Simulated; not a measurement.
Molecular dynamics of CH7B2In (part 1 of 2)

The run: molecular dynamics of CH7B2In. Method and program: RKS BLYP/def2-SVP.

The geometry comes from this level: PBE0-D4/def2-TZVP. Figures and captions count atoms from 1; the log counts them from 0 in places.

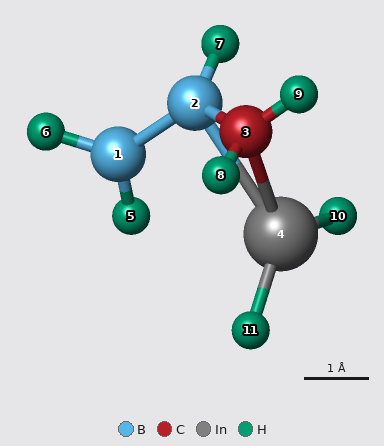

Figure 1. The input geometry (ball-and-stick view, seen at a tilt; atoms are numbered from 1 in the order of the input). Sticks mark near contacts. Bond lengths as drawn: B–B 1.66 Å, B–C 1.49 Å, B–H 1.20 to 1.22 Å, B–In 2.50 Å, C–H 1.09 Å, C–In 2.30 Å and H–In 1.71 to 1.72 Å.

**Key numbers**

- outcome: finished
- mean temperature over the second half: 195 K
- trajectory: 30 steps, 30 fs
- ensemble: nvt_nose_hoover
- temperature in the input: 300 K
- time step: 1 fs
- potential energy (last step): −7670.0212 eV
- SCF solution under orbital rotations (last step): stable
- largest force (length of the vector) (last step): 1.614 eV/Å
- dipole moment (last step): 1.27 D
- hardware: 4 threads of Arm Neoverse V2, 23 GiB of memory available, shared host
- wall time: 27 s (CPU time 99 s)
- peak memory: 0.14 GiB

**Notes**

So short a trajectory is not equilibrated. The temperature stays far from the 300 K of the thermostat over the second half: the run isn't equilibrated.

**Input**
```yaml
crystal:
  periodic: [false, false, false]
  atoms:
    - {symbol: B, position_ang: [-1.303278, 1.041126, -0.019585]}
    - {symbol: B, position_ang: [0.355367, 0.983357, -0.007671]}
    - {symbol: C, position_ang: [1.251108, 0.083583, 0.776475]}
    - {symbol: In, position_ang: [0.079970, -1.460321, -0.461636]}
    - {symbol: H, position_ang: [-1.994616, 0.168761, -0.518604]}
    - {symbol: H, position_ang: [-1.950641, 1.975076, 0.357539]}
    - {symbol: H, position_ang: [0.813186, 1.577566, -0.960665]}
    - {symbol: H, position_ang: [0.966014, -0.318531, 1.748029]}
    - {symbol: H, position_ang: [2.326703, 0.079469, 0.614579]}
    - {symbol: H, position_ang: [0.198360, -1.632657, -2.161991]}
    - {symbol: H, position_ang: [-0.742183, -2.497429, 0.633508]}
basis:
  gaussian: {orbitals: def2-SVP}
hamiltonian: {xc: {name: BLYP}}
md: {timestep: 1 fs, n_steps: 30, ensemble: nvt_nose_hoover, temperature: 300, initial_velocities: maxwell_boltzmann, seed: 262}
```

Command:
```bash
dft run in.yaml --threads 4 --pin off --events-out ev --progress --plain --max-ram 10444MiB
```

**The program's output**
```
Functional definition: BLYP
  name "BLYP"
  cite "Becke, Phys. Rev. A 38, 3098 (1988) doi:10.1103/PhysRevA.38.3098"
  cite "Lee, Yang & Parr, Phys. Rev. B 37, 785 (1988) doi:10.1103/PhysRevB.37.785"
  parameter beta = 0.0042
  parameter a = 0.04918
  parameter b = 0.132
  parameter c = 0.2533
  parameter d = 0.349
  exchange = b88_x(beta = beta)
  correlation = lyp_c(a = a, b = b, c = c, d = d)
1188 factors; their error is unknown
mean field evaluation 1: about -7659.3104 eV, gradient 6.0e1 eV
mean field evaluation 2: about -7598.7282 eV, gradient 1.3e2 eV
mean field evaluation 4: about -7669.9173 eV, gradient 9.2e0 eV
mean field evaluation 8: about -7670.2214 eV, gradient 6.7e-2 eV
mean field evaluation 16: about -7670.1921 eV, gradient 5.2e-5 eV
mean field -7670.19213039 eV, -281.8743617489 hartree, gradient 5.2e-5 eV, S^2 0.000000; 0 other end points of the search recorded, 0 dependent functions left out
the calculation of the forces begins
reference -7670.19252972 eV, -281.8743764241 hartree; 22, 22 occupied and 81, 81 virtual orbitals, 1188 factors
md step     0: t =     0.00 fs  T =   300.0 K  F+E_penalty+E_count = -7670.19213039 eV  E_kin = 0.349002 eV  conserved = -7669.84312839 eV  (27 SCF iters)
these checks for a lower state are left out or cut short: starts, cluster_reference, orbital_swaps, neighbouring_geometries, increment
1188 factors; their error is unknown
mean field -7670.18070110 eV, -281.8739417301 hartree, gradient 2.5e-5 eV, S^2 0.000000; 0 other end points of the search recorded, 0 dependent functions left out
the calculation of the forces begins
reference -7670.18110034 eV, -281.8739564019 hartree; 22, 22 occupied and 81, 81 virtual orbitals, 1188 factors
md step     1: t =     1.00 fs  T =   290.8 K  F+E_penalty+E_count = -7670.18070110 eV  E_kin = 0.338243 eV  conserved = -7669.84245835 eV  (30 SCF iters)
[... from here on the SCF iterations and repeated set-up lines of each step are left out, up to the last step ...]
md step     2: t =     2.00 fs  T =   261.8 K  F+E_penalty+E_count = -7670.14576964 eV  E_kin = 0.304579 eV  conserved = -7669.84119383 eV  (30 SCF iters)
md step     3: t =     3.00 fs  T =   228.0 K  F+E_penalty+E_count = -7670.10563698 eV  E_kin = 0.265206 eV  conserved = -7669.84044351 eV  (30 SCF iters)
md step     4: t =     4.00 fs  T =   199.1 K  F+E_penalty+E_count = -7670.07196242 eV  E_kin = 0.231609 eV  conserved = -7669.84038578 eV  (29 SCF iters)
md step     5: t =     5.00 fs  T =   177.1 K  F+E_penalty+E_count = -7670.04644807 eV  E_kin = 0.206057 eV  conserved = -7669.84045647 eV  (30 SCF iters)
md step     6: t =     6.00 fs  T =   161.3 K  F+E_penalty+E_count = -7670.02799926 eV  E_kin = 0.187669 eV  conserved = -7669.84044049 eV  (30 SCF iters)
md step     7: t =     7.00 fs  T =   151.2 K  F+E_penalty+E_count = -7670.01624388 eV  E_kin = 0.175943 eV  conserved = -7669.84046955 eV  (30 SCF iters)
md step     8: t =     8.00 fs  T =   146.4 K  F+E_penalty+E_count = -7670.01055286 eV  E_kin = 0.170342 eV  conserved = -7669.84045236 eV  (29 SCF iters)
md step     9: t =     9.00 fs  T =   147.6 K  F+E_penalty+E_count = -7670.01155550 eV  E_kin = 0.171693 eV  conserved = -7669.84019350 eV  (30 SCF iters)
md step    10: t =    10.00 fs  T =   158.0 K  F+E_penalty+E_count = -7670.02339018 eV  E_kin = 0.183856 eV  conserved = -7669.83997644 eV  (30 SCF iters)
md step    11: t =    11.00 fs  T =   179.8 K  F+E_penalty+E_count = -7670.04907799 eV  E_kin = 0.209202 eV  conserved = -7669.84046014 eV  (29 SCF iters)
md step    12: t =    12.00 fs  T =   206.5 K  F+E_penalty+E_count = -7670.08118963 eV  E_kin = 0.240237 eV  conserved = -7669.84171683 eV  (30 SCF iters)
md step    13: t =    13.00 fs  T =   223.2 K  F+E_penalty+E_count = -7670.10144399 eV  E_kin = 0.259701 eV  conserved = -7669.84272292 eV  (29 SCF iters)
md step    14: t =    14.00 fs  T =   219.2 K  F+E_penalty+E_count = -7670.09598050 eV  E_kin = 0.254949 eV  conserved = -7669.84224827 eV  (29 SCF iters)
md step    15: t =    15.00 fs  T =   201.0 K  F+E_penalty+E_count = -7670.07284369 eV  E_kin = 0.233869 eV  conserved = -7669.84042896 eV  (30 SCF iters)
md step    16: t =    16.00 fs  T =   190.8 K  F+E_penalty+E_count = -7670.05925135 eV  E_kin = 0.221909 eV  conserved = -7669.83903444 eV  (30 SCF iters)
md step    17: t =    17.00 fs  T =   204.7 K  F+E_penalty+E_count = -7670.07573325 eV  E_kin = 0.238107 eV  conserved = -7669.83957404 eV  (30 SCF iters)
md step    18: t =    18.00 fs  T =   236.6 K  F+E_penalty+E_count = -7670.11441706 eV  E_kin = 0.275195 eV  conserved = -7669.84147282 eV  (29 SCF iters)
md step    19: t =    19.00 fs  T =   263.5 K  F+E_penalty+E_count = -7670.14681708 eV  E_kin = 0.306492 eV  conserved = -7669.84293156 eV  (30 SCF iters)
md step    20: t =    20.00 fs  T =   266.5 K  F+E_penalty+E_count = -7670.14992449 eV  E_kin = 0.309979 eV  conserved = -7669.84293720 eV  (31 SCF iters)
md step    21: t =    21.00 fs  T =   243.9 K  F+E_penalty+E_count = -7670.12216414 eV  E_kin = 0.283712 eV  conserved = -7669.84182352 eV  (30 SCF iters)
md step    22: t =    22.00 fs  T =   208.6 K  F+E_penalty+E_count = -7670.07949057 eV  E_kin = 0.242697 eV  conserved = -7669.84051233 eV  (29 SCF iters)
md step    23: t =    23.00 fs  T =   177.1 K  F+E_penalty+E_count = -7670.04167501 eV  E_kin = 0.205979 eV  conserved = -7669.83972441 eV  (29 SCF iters)
md step    24: t =    24.00 fs  T =   159.4 K  F+E_penalty+E_count = -7670.02087005 eV  E_kin = 0.185478 eV  conserved = -7669.83970721 eV  (30 SCF iters)
md step    25: t =    25.00 fs  T =   156.3 K  F+E_penalty+E_count = -7670.01744516 eV  E_kin = 0.181787 eV  conserved = -7669.84026026 eV  (29 SCF iters)
md step    26: t =    26.00 fs  T =   160.7 K  F+E_penalty+E_count = -7670.02295763 eV  E_kin = 0.186937 eV  conserved = -7669.84092894 eV  (30 SCF iters)
md step    27: t =    27.00 fs  T =   164.3 K  F+E_penalty+E_count = -7670.02718555 eV  E_kin = 0.191145 eV  conserved = -7669.84128148 eV  (31 SCF iters)
md step    28: t =    28.00 fs  T =   162.9 K  F+E_penalty+E_count = -7670.02494388 eV  E_kin = 0.189456 eV  conserved = -7669.84108239 eV  (30 SCF iters)
md step    29: t =    29.00 fs  T =   159.1 K  F+E_penalty+E_count = -7670.01964695 eV  E_kin = 0.185139 eV  conserved = -7669.84046756 eV  (31 SCF iters)
these checks for a lower state are left out or cut short: starts, cluster_reference, orbital_swaps, neighbouring_geometries, increment
1188 factors; their error is unknown
mean field -7670.02077815 eV, -281.8680646701 hartree, gradient 9.7e-6 eV, S^2 0.000000; 0 other end points of the search recorded, 0 dependent functions left out
the calculation of the forces begins
reference -7670.02118255 eV, -281.8680795317 hartree; 22, 22 occupied and 81, 81 virtual orbitals, 1188 factors
1188 factors; their error is unknown
mean field evaluation 256: about -7670.0490 eV, gradient 3.8e-1 eV
mean field -7670.02077815 eV, -281.8680646701 hartree, gradient 1.0e-5 eV, S^2 0.000000; 1 other end points of the search recorded, 0 dependent functions left out
the calculation of the forces begins
reference -7670.02118255 eV, -281.8680795317 hartree; 22, 22 occupied and 81, 81 virtual orbitals, 1188 factors
md step    30: t =    30.00 fs  T =   160.8 K  F+E_penalty+E_count = -7670.02077815 eV  E_kin = 0.187032 eV  conserved = -7669.84008740 eV  (27 SCF iters)
```

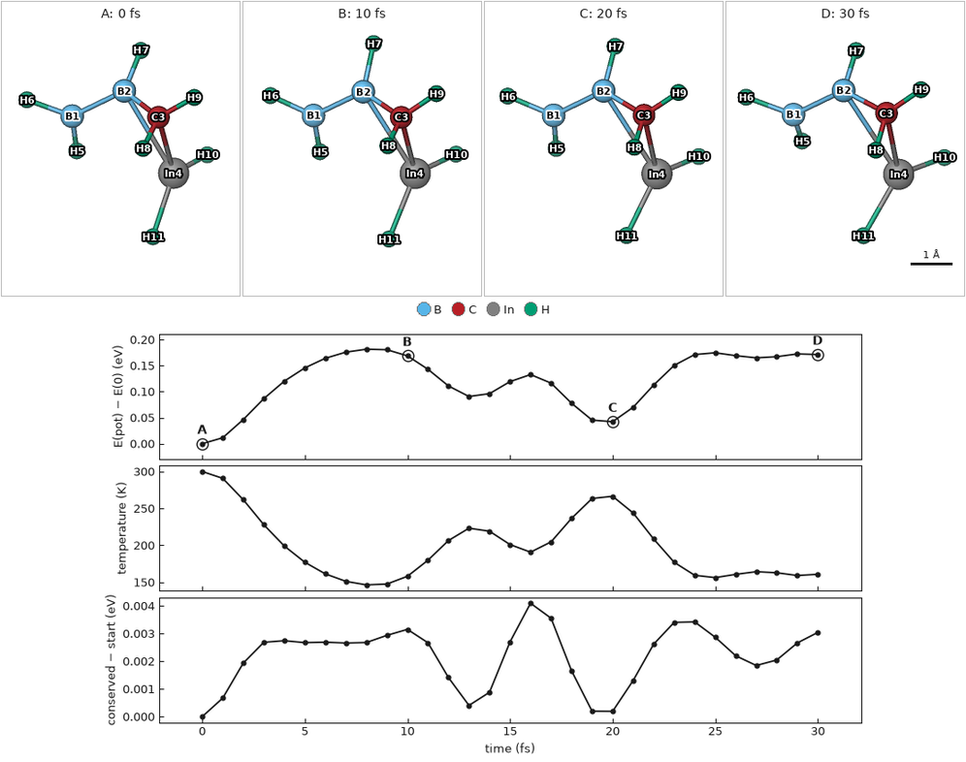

Figure 2. Frames of the molecular dynamics (ball-and-stick, seen at a tilt) above the curves, on which the letters mark them. The trajectory kept here has 31 frames over 30 fs. The temperature starts at 300 K, ranges from 146 to 300 K and averages 195 K over the second half. The potential energy ends 0.171 eV above its first value. The conserved quantity stays within 0.0041 eV. After an unweighted best fit of the last frame on the first, the root-mean-square displacement is 0.23 Å.

```
Total energy: -7670.02118255 eV, -281.8680795317 hartree
Atom 0 at    -1.381362     1.112166    -0.059075 Å, force     0.580868     0.797409     0.411584 eV/Å
Atom 1 at     0.331328     1.079281     0.154419 Å, force    -0.764212    -1.391621     0.292589 eV/Å
Atom 2 at     1.383323     0.140834     0.736572 Å, force    -1.474788    -0.173135     0.388255 eV/Å
Atom 3 at     0.076539    -1.485792    -0.465349 Å, force     0.032547     0.051826    -0.379587 eV/Å
Atom 4 at    -1.993670     0.348635    -0.798640 Å, force     0.035444    -0.115535    -0.042727 eV/Å
Atom 5 at    -2.092107     2.090917     0.275031 Å, force     0.440993    -0.609845    -0.094871 eV/Å
Atom 6 at     0.688477     1.711665    -0.779312 Å, force     0.299717     0.959551    -0.857813 eV/Å
Atom 7 at     1.092796    -0.451086     1.641122 Å, force     0.548092     0.365719     0.000009 eV/Å
Atom 8 at     2.456224     0.230291     0.529132 Å, force     0.151589    -0.105219    -0.018321 eV/Å
Atom 9 at     0.450239    -1.842646    -2.187393 Å, force    -0.140446     0.076739     0.465720 eV/Å
Atom 10 at    -1.074578    -2.306974     0.616035 Å, force     0.290197     0.144110    -0.164838 eV/Å
Dipole moment:     0.106140    -0.239759     0.041243 e Å
```

**Trajectory as extended XYZ (Å, eV, eV/Å), 19 of the 31 frames kept, from step=0 to step=30**
```
11
Properties=species:S:1:pos:R:3:forces:R:3 step=0 time_fs=0.0 energy=-7670.19213 temperature=300.0
B    -1.3033    1.0411   -0.0196    0.1707   0.0133  -0.0340
B     0.3554    0.9834   -0.0077   -0.2806   0.2779   0.0849
C     1.2511    0.0836    0.7765    0.1895   0.1549   0.1382
In    0.0800   -1.4603   -0.4616   -0.0524  -0.4001  -0.1852
H    -1.9946    0.1688   -0.5186   -0.2218  -0.2051  -0.1294
H    -1.9506    1.9751    0.3575   -0.2450   0.3332   0.1343
H     0.8132    1.5776   -0.9607    0.1371   0.2184  -0.2839
H     0.9660   -0.3185    1.7480   -0.1213  -0.1606   0.4694
H     2.3267    0.0795    0.6146    0.5709  -0.0028  -0.0682
H     0.1984   -1.6327   -2.1620    0.0140  -0.0383  -0.3336
H    -0.7422   -2.4974    0.6335   -0.1611  -0.1909   0.2074
11
Properties=species:S:1:pos:R:3:forces:R:3 step=2 time_fs=2.0 energy=-7670.14577 temperature=261.8
B    -1.2988    1.0415   -0.0253   -0.4149   0.4954   0.2126
B     0.3436    0.9865   -0.0051   -0.1652  -0.1891   0.9559
C     1.2549    0.0781    0.7765    0.5586   0.4255  -0.3905
In    0.0800   -1.4607   -0.4620   -0.3428  -0.7938   0.5266
H    -1.9739    0.1470   -0.5179   -0.2784  -0.0395  -0.0975
H    -1.9392    2.0222    0.3548    0.0575  -0.3229  -0.1270
H     0.7903    1.6228   -0.8914    0.4719   0.5431  -0.9489
H     0.9922   -0.3045    1.7607   -0.0557  -0.2348   0.4578
H     2.3384    0.0979    0.5532   -0.0219  -0.0513   0.2258
H     0.2326   -1.6431   -2.1416    0.0024  -0.0817  -0.5497
H    -0.7983   -2.5249    0.6734    0.1887   0.2491  -0.2649
11
Properties=species:S:1:pos:R:3:forces:R:3 step=3 time_fs=3.0 energy=-7670.10564 temperature=228.0
B    -1.2969    1.0423   -0.0278   -0.6960   0.6060   0.2584
B     0.3374    0.9879   -0.0027    0.0520  -0.2117   1.0615
C     1.2573    0.0758    0.7761    0.6928   0.4530  -0.3900
In    0.0800   -1.4609   -0.4622   -0.4443  -0.9388   0.7185
H    -1.9676    0.1351   -0.5191   -0.2517   0.0931  -0.0545
H    -1.9334    2.0426    0.3522    0.1510  -0.5667  -0.2167
H     0.7851    1.6526   -0.8692    0.4696   0.4976  -0.9481
H     1.0042   -0.3009    1.7741    0.0398  -0.1616   0.1792
H     2.3455    0.1066    0.5250   -0.3251  -0.0808   0.3852
H     0.2498   -1.6495   -2.1389   -0.0074  -0.0919  -0.5591
H    -0.8244   -2.5359    0.6906    0.3192   0.4018  -0.4347
```
